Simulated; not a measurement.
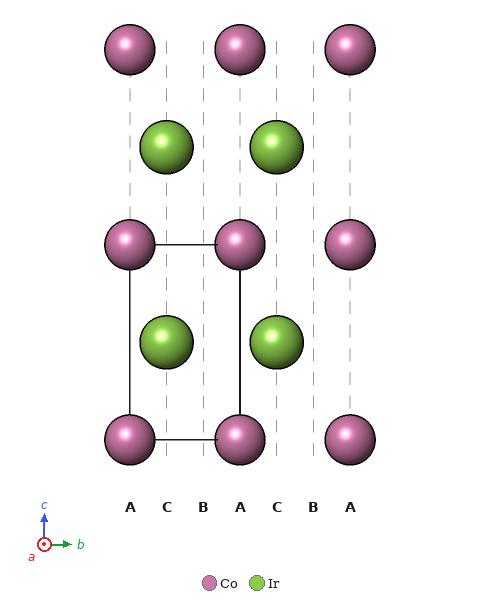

The picture looks along a close-packed row of the hexagonal mesh; c points upwards. The dashed lines mark the three columns A (0, 0), B (1/3, 2/3) and C (2/3, 1/3). The sequence starts with the first layer at or above the cell's origin.

CoIr. Coordinates: the input geometry of an electronic-structure calculation (not necessarily at equilibrium).

### List the layers of one repeat.

Co(A) – Ir(C) (two layers in 4.10 Å).

### Taking all atoms as equal spheres, what packing is it?

As equal spheres, AC: hexagonal close packing.

Heights of the layers:

```json
{"layer": "1", "atoms (column)": "Co(A)", "height (Å)": "0.00", "to next (Å)": "2.05"}
{"layer": "2", "atoms (column)": "Ir(C)", "height (Å)": "2.05", "to next (Å)": "2.05"}
```

Time and hardware: the PBE single point behind this (2 atoms in its input) was stopped at its time limit after 43 s of wall time on one thread (processor not recorded). The program was a development build.
